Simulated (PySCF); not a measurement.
**Band-structure run of Hf**

Hf (Fm-3m, 1 atom in the cell), computed with Kohn-Sham DFT of a periodic cell in Gaussian orbitals, SCAN, DZVP-MOLOPT-SR/GTH-PBE, no spin polarisation (PySCF 2.14.0).

The structure derives from an entry of the Crystallography Open Database. It belongs to a series of runs on one base structure; here: functional = SCAN.

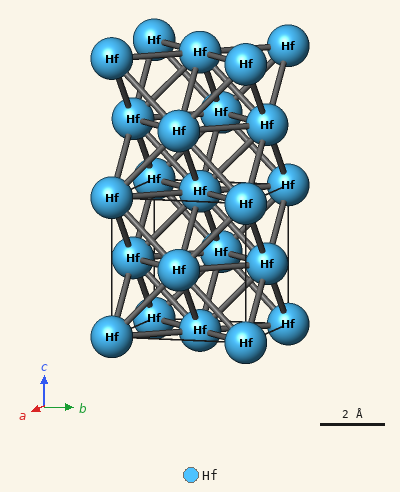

Figure 1. The structure (ball-and-stick view of the cell 4 times as large as that of the calculation, set on its symmetry axes, repeated 1 × 1 × 2, seen slightly off an axis). An atom can appear more than once, as a periodic image. Near neighbours in the periodic cell (some may lie outside the picture): Hf has 12 Hf at 3.14 Å.

### The input
```python
import json
import numpy as np
from pyscf.pbc import gto, scf, dft, df

cell = gto.Cell()
cell.a = '''
  0.0000000000    2.2200000000    2.2200000000
  2.2200000000    0.0000000000    2.2200000000
  2.2200000000    2.2200000000    0.0000000000'''
cell.atom = '''
Hf   0.0000000000    0.0000000000    0.0000000000'''
cell.unit = 'A'
cell.basis = 'DZVP-MOLOPT-SR-GTH-q12'
cell.pseudo = 'GTH-PBE-q12'
cell.ke_cutoff = 80  # hartree
cell.exp_to_discard = 0.02
cell.precision = 1e-08
cell.space_group_symmetry = True
cell.symmorphic = False
cell.max_memory = 5880  # MB
cell.verbose = 4
cell.build()

res = {}
kpts = cell.make_kpts([4, 4, 4], space_group_symmetry=True, time_reversal_symmetry=True)
cell.space_group_symmetry = False  # the mesh holds the operations; no search on the supercells of the integral code
mf = dft.KRKS(cell, kpts, xc='scan')
mf = mf.multigrid_numint()
mf = mf.smearing(sigma=0.00183747, method='fermi')  # hartree
mf.conv_tol = 1e-07
mf.max_cycle = 60

mf.kernel()
res.update(converged=bool(mf.converged), e_tot=mf.e_tot, nelec=cell.nelectron, nao=cell.nao, mesh=list(map(int, cell.mesh)), a=cell.lattice_vectors().tolist(), coords=cell.atom_coords().tolist(),
           mo_energy=[np.real(x).tolist() for x in mf.mo_energy], mo_occ=[np.real(x).tolist() for x in mf.mo_occ])
res.update(e_free=mf.e_free, e_zero=mf.e_zero)
res.update(kpts=kpts.kpts_scaled_ibz.tolist(), weights=kpts.weights_ibz.tolist())
res['parts'] = {k: float(np.real(v)) for k, v in mf.scf_summary.items() if np.isscalar(v)}
json.dump(res, open('results.json', 'w'))
if not mf.converged:
    raise SystemExit('SCF not converged')

print('levels (eV)')
for i, kp in enumerate(res['kpts'][:40]):
    print('k %7.4f %7.4f %7.4f  ' % tuple(kp), ' '.join('%.3f' % (x * 27.211386) for x in res['mo_energy'][i][:11]))

mf = mf.to_khf()  # unfold to the whole mesh
kpts = mf.kpts
# Mulliken populations
dm, s = np.asarray(mf.make_rdm1()), np.asarray(mf.get_ovlp())
sites = cell.aoslice_by_atom()[:, 2:]
tot = np.einsum('kij,kji->i', dm, s).real / len(kpts)
res['mulliken'] = [cell.atom_charge(i) - tot[a0:a1].sum() for i, (a0, a1) in enumerate(sites)]
print('Mulliken charges', np.round(res['mulliken'], 5))

scaled = np.array([[0.0, 0.0, 0.0], [0.1, 0.0, 0.1], [0.2, 0.0, 0.2], [0.3, 0.0, 0.3], [0.4, 0.0, 0.4], [0.5, 0.0, 0.5], [0.5, 0.125, 0.625], [0.5, 0.25, 0.75], [0.375, 0.375, 0.75], [0.3125, 0.3125, 0.625], [0.25, 0.25, 0.5], [0.1875, 0.1875, 0.375], [0.125, 0.125, 0.25], [0.0625, 0.0625, 0.125], [0.0, 0.0, 0.0], [0.1, 0.1, 0.1], [0.2, 0.2, 0.2], [0.3, 0.3, 0.3], [0.4, 0.4, 0.4], [0.5, 0.5, 0.5], [0.53125, 0.4375, 0.53125], [0.5625, 0.375, 0.5625], [0.59375, 0.3125, 0.59375], [0.625, 0.25, 0.625], [0.5625, 0.25, 0.6875], [0.5, 0.25, 0.75], [0.5, 0.3, 0.7], [0.5, 0.35, 0.65], [0.5, 0.4, 0.6], [0.5, 0.45, 0.55], [0.5, 0.5, 0.5], [0.475, 0.475, 0.55], [0.45, 0.45, 0.6], [0.425, 0.425, 0.65], [0.4, 0.4, 0.7], [0.375, 0.375, 0.75], [0.625, 0.25, 0.625], [0.583333, 0.166667, 0.583333], [0.541667, 0.083333, 0.541667], [0.5, 0.0, 0.5]])  # GXWKGLUWLK,UX
e_kn = mf.get_bands(cell.get_abs_kpts(scaled))[0]
res.update(band_k=np.asarray(scaled).tolist(), bands=np.asarray(e_kn).real.tolist())
for kp, e in zip(scaled, np.asarray(e_kn).real):
    print('k %7.4f %7.4f %7.4f  ' % tuple(kp), ' '.join('%8.3f' % (x * 27.211386) for x in e[:12]))
res['done'] = True
json.dump(res, open('results.json', 'w'))
```

Launched with:
```bash
OMP_NUM_THREADS=4 python -u run.py > log
```

### What the program printed
```
Discarded 0 diffused primitive functions, 0 contracted functions

PySCF version 2.14.0

[INPUT] verbose = 4
[INPUT] num. atoms = 1
[INPUT] num. electrons = 12
[INPUT] charge = 0
[INPUT] spin (= nelec alpha-beta = 2S) = 0
[INPUT] symmetry False subgroup None
[INPUT] Mole.unit = A
[INPUT] Symbol           X                Y                Z      unit          X                Y                Z       unit  Magmom
[INPUT]  1 Hf     0.000000000000   0.000000000000   0.000000000000 AA    0.000000000000   0.000000000000   0.000000000000 Bohr   0.0

nuclear repulsion = -39.3438571594448
number of shells = 4
number of NR pGTOs = 96
number of NR cGTOs = 26
basis = DZVP-MOLOPT-SR-GTH-q12
ecp = {}
lattice vectors  a1 [0.000000000, 4.195191997, 4.195191997]
                 a2 [4.195191997, 0.000000000, 4.195191997]
                 a3 [4.195191997, 4.195191997, 0.000000000]
dimension = 3
low_dim_ft_type = None
Cell volume = 147.668
exp_to_discard = 0.02
rcut = 33.84147519921869 (nimgs = [7 7 7])
precision = 1e-08
pseudo = GTH-PBE-q12
ke_cutoff = 80
    = [25 25 25] mesh (15625 PWs)
[Cell] Point group symbol:  m-3m
time reversal: False
k-points in IBZ                         weights
  0:  0.000000,  0.000000,  0.000000    1/64
  1:  0.500000,  0.500000,  0.000000    3/64
  2:  0.500000,  0.500000,  0.500000    4/64
  3:  0.750000,  0.500000,  0.250000    6/64
  4:  0.750000,  0.750000,  0.000000    6/64
  5:  0.750000,  0.750000,  0.250000    24/64
  6:  0.750000,  0.750000,  0.500000    12/64
  7:  0.750000,  0.750000,  0.750000    8/64

******** <class 'pyscf.pbc.scf.smearing.SmearingKsymAdaptedKRKS'> ********
method = SmearingKsymAdaptedKRKS
initial guess = minao
damping factor = 0
level_shift factor = 0
DIIS = <class 'pyscf.scf.diis.CDIIS'>
diis_start_cycle = 1
diis_space = 8
diis_damp = 0
SCF conv_tol = 1e-07
SCF conv_tol_grad = None
SCF max_cycles = 60
direct_scf = True
direct_scf_tol = 1e-13

******** PBC SCF flags ********
N kpts (BZ) = 64
N kpts (IBZ) = 8
Exchange divergence treatment (exxdiv) = ewald
    madelung (= occupied orbital energy shift) = 0.13661061513696138
    Total energy shift due to Ewald probe charge = -1/2 * Nelec*madelung = -0.819663690822
DF object = <pyscf.pbc.df.fft.FFTDF object>
XC functionals = scan
small_rho_cutoff = 0
Uniform grid, mesh = [25 25 25]
Set gradient conv threshold to 0.000316228
nelec by numeric integration = 12.000001578509838
init E= -49.4337144407872
    sigma = 0.00183747  Optimized mu = 0.562403036605  entropy = 0.326954681854
nelec by numeric integration = 11.999999999999977
    Total E(T) = -49.2458420300541  Free energy = -49.2464427994734  E0 = -49.2461424147638
cycle= 1 E= -49.2458420300541  delta_E= 0.188  |g|= 0.0965  |ddm|= 8.27
    sigma = 0.00183747  Optimized mu = 0.556639001485  entropy = 0.355558201384
nelec by numeric integration = 11.999999999999973
    Total E(T) = -49.2464690461139  Free energy = -49.2471223736422  E0 = -49.246795709878
cycle= 2 E= -49.2464690461139  delta_E= -0.000627  |g|= 0.031  |ddm|= 0.879
    sigma = 0.00183747  Optimized mu = 0.55876424701  entropy = 0.359980293822
nelec by numeric integration = 11.999999999999973
    Total E(T) = -49.246514476214  Free energy = -49.2471759292045  E0 = -49.2468452027092
cycle= 3 E= -49.246514476214  delta_E= -4.54e-05  |g|= 0.000763  |ddm|= 0.194
    sigma = 0.00183747  Optimized mu = 0.55882597795  entropy = 0.362131946299
nelec by numeric integration = 11.999999999999973
    Total E(T) = -49.2465106411651  Free energy = -49.2471760477525  E0 = -49.2468433444588
cycle= 4 E= -49.2465106411651  delta_E= 3.84e-06  |g|= 0.0001  |ddm|= 0.013
    sigma = 0.00183747  Optimized mu = 0.558822920054  entropy = 0.362357489257
nelec by numeric integration = 11.999999999999977
    Total E(T) = -49.2465102273046  Free energy = -49.2471760483204  E0 = -49.2468431378125
cycle= 5 E= -49.2465102273046  delta_E= 4.14e-07  |g|= 2.5e-06  |ddm|= 0.00164
    sigma = 0.00183747  Optimized mu = 0.55882316981  entropy = 0.362361755251
nelec by numeric integration = 11.999999999999975
    Total E(T) = -49.2465102194716  Free energy = -49.247176048326  E0 = -49.2468431338988
cycle= 6 E= -49.2465102194716  delta_E= 7.83e-09  |g|= 5.04e-08  |ddm|= 2.68e-05
    sigma = 0.00183747  Optimized mu = 0.558823174649  entropy = 0.36236172116
nelec by numeric integration = 11.999999999999973
    Total E(T) = -49.2465102195348  Free energy = -49.2471760483265  E0 = -49.2468431339306
Extra cycle  E= -49.2465102195348  delta_E= -6.31e-11  |g|= 1.26e-08  |ddm|= 4.89e-07
converged SCF energy = -49.2465102195348
levels (eV)
k  0.0000  0.0000  0.0000   -46.416 -15.656 -15.655 -15.655 7.271 16.675 16.675 16.675 19.866 19.866 34.663
k  0.5000  0.5000  0.0000   -46.308 -16.546 -15.992 -15.991 11.573 12.791 17.609 22.212 22.784 22.784 27.318
k  0.5000  0.5000  0.5000   -46.334 -16.605 -15.779 -15.779 11.071 15.429 16.518 16.518 22.142 22.142 25.611
k  0.7500  0.5000  0.2500   -46.308 -16.276 -16.275 -16.007 13.128 14.584 14.584 18.034 22.791 25.373 26.069
k  0.7500  0.7500  0.0000   -46.364 -16.126 -15.825 -15.825 9.903 14.386 17.069 18.670 18.670 20.900 37.215
k  0.7500  0.7500  0.2500   -46.322 -16.442 -16.033 -15.886 12.308 13.779 15.646 18.605 22.336 22.738 25.152
k  0.7500  0.7500  0.5000   -46.335 -16.341 -16.055 -15.780 11.852 14.690 15.207 18.127 19.348 23.154 27.933
k  0.7500  0.7500  0.7500   -46.377 -16.146 -15.717 -15.717 9.251 15.305 17.122 17.122 19.844 19.844 31.409
Mulliken charges [-0.]
nelec by numeric integration = 11.999999999999973
k  0.0000  0.0000  0.0000    -46.416  -15.656  -15.655  -15.655    7.271   16.675   16.675   16.675   19.866   19.866   34.663   39.972
k  0.1000  0.0000  0.1000    -46.407  -15.750  -15.688  -15.688    7.750   16.141   16.996   16.996   19.170   20.048   36.985   39.984
k  0.2000  0.0000  0.2000    -46.381  -15.987  -15.773  -15.773    9.072   14.987   17.709   17.956   17.956   20.557   38.914   42.865
k  0.3000  0.0000  0.3000    -46.347  -16.260  -15.877  -15.877   10.683   13.845   16.678   19.527   19.527   21.268   34.785   39.881
k  0.4000  0.0000  0.4000    -46.319  -16.469  -15.960  -15.960   11.510   13.063   16.975   21.516   21.516   21.931   29.646   33.526
k  0.5000  0.0000  0.5000    -46.308  -16.546  -15.992  -15.991   11.573   12.791   17.609   22.212   22.784   22.784   27.318   30.826
k  0.5000  0.1250  0.6250    -46.308  -16.468  -16.076  -15.999   12.197   13.247   16.439   20.207   22.788   24.016   25.707   28.552
k  0.5000  0.2500  0.7500    -46.308  -16.276  -16.275  -16.007   13.128   14.584   14.584   18.034   22.791   25.373   26.069   26.069
k  0.3750  0.3750  0.7500    -46.310  -16.394  -16.203  -15.921   12.736   13.455   15.882   19.819   21.677   22.810   25.939   28.994
k  0.3125  0.3125  0.6250    -46.318  -16.330  -16.233  -15.851   13.135   13.941   15.035   18.674   20.553   22.633   27.908   28.799
k  0.2500  0.2500  0.5000    -46.335  -16.341  -16.055  -15.780   11.852   14.690   15.207   18.127   19.348   23.154   27.933   32.706
k  0.1875  0.1875  0.3750    -46.361  -16.207  -15.889  -15.721   10.201   14.915   16.395   18.192   18.254   21.666   31.220   38.966
k  0.1250  0.1250  0.2500    -46.388  -15.972  -15.761  -15.682    8.696   15.573   17.052   17.399   18.755   20.244   35.234   39.367
k  0.0625  0.0625  0.1250    -46.409  -15.748  -15.682  -15.661    7.645   16.319   16.859   16.889   19.499   19.856   36.366   38.858
k  0.0000  0.0000  0.0000    -46.416  -15.656  -15.655  -15.655    7.271   16.675   16.675   16.675   19.866   19.866   34.663   39.972
k  0.1000  0.1000  0.1000    -46.410  -15.752  -15.667  -15.667    7.629   16.346   16.856   16.856   19.689   19.689   36.205   38.691
k  0.2000  0.2000  0.2000    -46.390  -15.998  -15.698  -15.698    8.618   15.635   17.138   17.138   19.588   19.588   33.560   39.959
k  0.3000  0.3000  0.3000    -46.364  -16.291  -15.737  -15.737    9.883   15.088   16.990   16.990   20.326   20.326   29.541   39.311
k  0.4000  0.4000  0.4000    -46.342  -16.520  -15.767  -15.767   10.804   15.159   16.659   16.659   21.527   21.527   26.723   38.318
k  0.5000  0.5000  0.5000    -46.334  -16.605  -15.779  -15.779   11.071   15.429   16.518   16.518   22.142   22.142   25.611   38.039
k  0.5312  0.4375  0.5312    -46.332  -16.579  -15.837  -15.794   11.378   15.072   16.341   16.792   22.039   22.465   25.319   39.113
k  0.5625  0.3750  0.5625    -46.324  -16.505  -15.986  -15.832   12.188   14.335   15.838   17.583   21.789   23.009   24.945   34.853
k  0.5938  0.3125  0.5938    -46.315  -16.407  -16.161  -15.880   12.980   13.654   15.495   18.753   21.548   22.759   25.684   30.741
k  0.6250  0.2500  0.6250    -46.310  -16.394  -16.203  -15.921   12.736   13.455   15.882   19.819   21.677   22.810   25.939   28.994
k  0.5625  0.2500  0.6875    -46.309  -16.362  -16.210  -15.964   12.943   13.736   15.442   18.842   22.194   23.979   25.799   28.199
k  0.5000  0.2500  0.7500    -46.308  -16.276  -16.275  -16.007   13.128   14.584   14.584   18.034   22.791   25.373   26.069   26.069
k  0.5000  0.3000  0.7000    -46.310  -16.328  -16.230  -15.965   13.304   14.083   14.764   18.329   21.982   24.511   25.475   28.504
k  0.5000  0.3500  0.6500    -46.317  -16.426  -16.108  -15.891   13.068   13.791   15.261   18.251   21.340   24.337   24.469   31.962
k  0.5000  0.4000  0.6000    -46.326  -16.519  -15.955  -15.830   12.058   14.462   15.892   17.421   21.707   23.232   24.827   35.883
k  0.5000  0.4500  0.5500    -46.332  -16.582  -15.828  -15.792   11.334   15.119   16.367   16.752   22.044   22.433   25.356   39.379
k  0.5000  0.5000  0.5000    -46.334  -16.605  -15.779  -15.779   11.071   15.429   16.518   16.518   22.142   22.142   25.611   38.039
k  0.4750  0.4750  0.5500    -46.333  -16.588  -15.817  -15.788   11.269   15.190   16.407   16.694   22.075   22.355   25.416   39.341
k  0.4500  0.4500  0.6000    -46.328  -16.539  -15.919  -15.814   11.822   14.645   16.060   17.209   21.899   22.843   25.017   36.745
k  0.4250  0.4250  0.6500    -46.321  -16.466  -16.058  -15.851   12.565   14.031   15.635   18.020   21.679   22.992   25.109   33.041
k  0.4000  0.4000  0.7000    -46.314  -16.391  -16.188  -15.889   13.018   13.579   15.520   19.002   21.527   22.691   25.891   30.118
k  0.3750  0.3750  0.7500    -46.310  -16.394  -16.203  -15.921   12.736   13.455   15.882   19.819   21.677   22.810   25.939   28.994
k  0.6250  0.2500  0.6250    -46.310  -16.394  -16.203  -15.921   12.736   13.455   15.882   19.819   21.677   22.810   25.939   28.994
k  0.5833  0.1667  0.5833    -46.308  -16.475  -16.101  -15.958   12.134   13.161   16.615   20.816   22.266   24.250   24.397   29.515
k  0.5417  0.0833  0.5417    -46.308  -16.528  -16.021  -15.983   11.719   12.889   17.300   21.771   22.650   23.246   26.286   30.136
k  0.5000  0.0000  0.5000    -46.308  -16.546  -15.992  -15.991   11.573   12.791   17.609   22.212   22.784   22.784   27.318   30.826
```

### Results in brief

| quantity | value |
| --- | --- |
| outcome | converged |
| space group (tolerance 0.01 Å) | Fm-3m (225) |
| electrons treated | 12 |
| free energy | −1340.0839 eV |
| total energy | −1340.0658 eV |
| Fermi energy | 15.206 eV |
| gap on the k-point mesh | none (metallic) |
| hardware | 4 threads of Intel Xeon (Granite Rapids), 32 GiB of memory available, shared host |
| wall time | 46 s (CPU time 2.7 min) |
| peak memory | 4.7 GiB |

### Notes

Points of doubt noted for this run: coarse mesh. Spin–orbit coupling is left out, which matters for Hf. The k-point mesh is coarse for a cell of this size, so the results may not be converged.
